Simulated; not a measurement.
PtSe$_{2}$F (slab)

```xyz
4
Lattice="3.7070 0.0000 0.0000 -1.8535 3.2104 0.0000 0.0000 0.0000 18.1491" Properties=species:S:1:pos:R:3 pbc="T T T"
Se    1.8535    1.0701    4.0001
Pt    0.0000    0.0000    5.3246
Se    0.0000    2.1403    6.6491
F     1.2357    0.0000    8.1261
```

Not relaxed (largest force 1.2 eV/Å); PAW files of the earlier set (soft_1); the program warned that a starting moment wasn't kept; spin-polarised, but the moments vanished.

Method: DFT PBE+D3(BJ), scalar-relativistic, plane waves, PAW.

In a PAW calculation such maps are meaningful between the atoms, not at the nuclei.

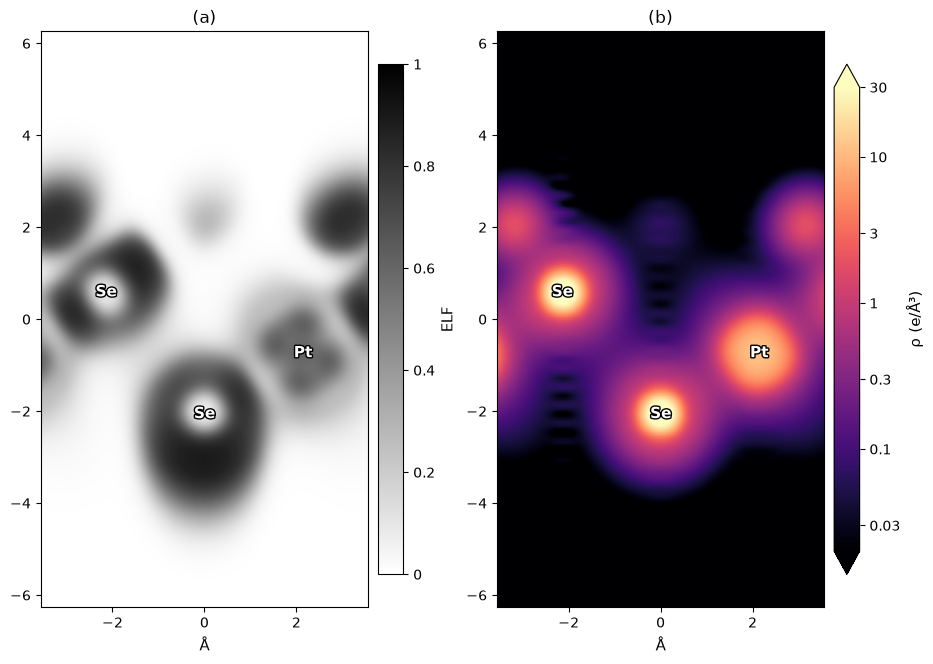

Figure 1. (a) ELF; (b) valence charge density (pseudo) on the (110) plane of the calculation cell, a cut from vacuum to vacuum.

> Interpret the plot.

Atoms in the plane: Se and Pt. Atoms just off the plane (F, 0.6 Å away) can leave unmarked features too. Pt–Se (2.52 Å): ρ is about 0.57 e/Å³ halfway; the ELF is about 0.50 at the midpoint. The density dies away to nearly zero in the vacuum. The ELF also peaks beside F, away from the bonds: lone-pair regions. The features right at Pt lie inside the PAW spheres, where the map follows smoothed inner orbitals and isn't to be read closely.

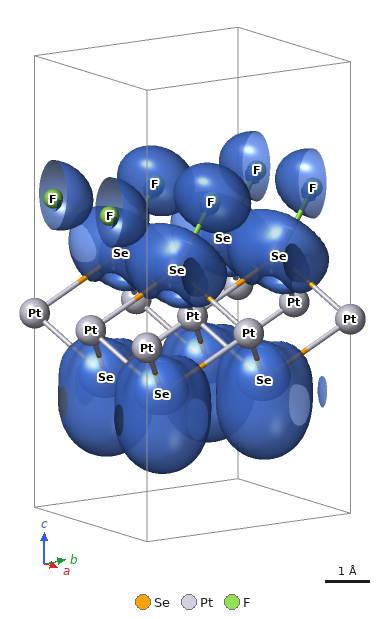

Figure 2. Isosurface of the electron localisation function at 0.65 (blue), seen slightly off an axis. Only the valence region is drawn (cores and ρ < 0.01 e/Å³ removed). Sticks mark near contacts.

> What do the ELF domains correspond to?

The ELF exceeds this value in one region wrapped around F (its valence shell) and two regions wrapped around Se (the valence shell of each), counted in one cell of 4 atoms. Counts are for one cell; the picture repeats the cell along the surface. Along the contacts the grid gives the following. Se–F (1.93 Å): the ELF peaks at about 0.70 in the valence shell of F, 0.6 Å from its nucleus, and drops to about 0.45 between the two atoms.

> Metal or insulator at this level of theory?

It is metallic or semimetallic at this level of theory: no gap opens.

The PBE+D3(BJ) relaxation behind this (4 atoms in its input) took 5.7 min (wall time) on one thread of Arm Neoverse V1, with a peak memory of 0.75 GiB. Command: `dft run input.yaml --threads 1 --pin off --max-ram 3072MiB --backend cpu --events-out ev --progress --plain --runs-dir out`. The host was shared, so the time is rough. The program was a development build.
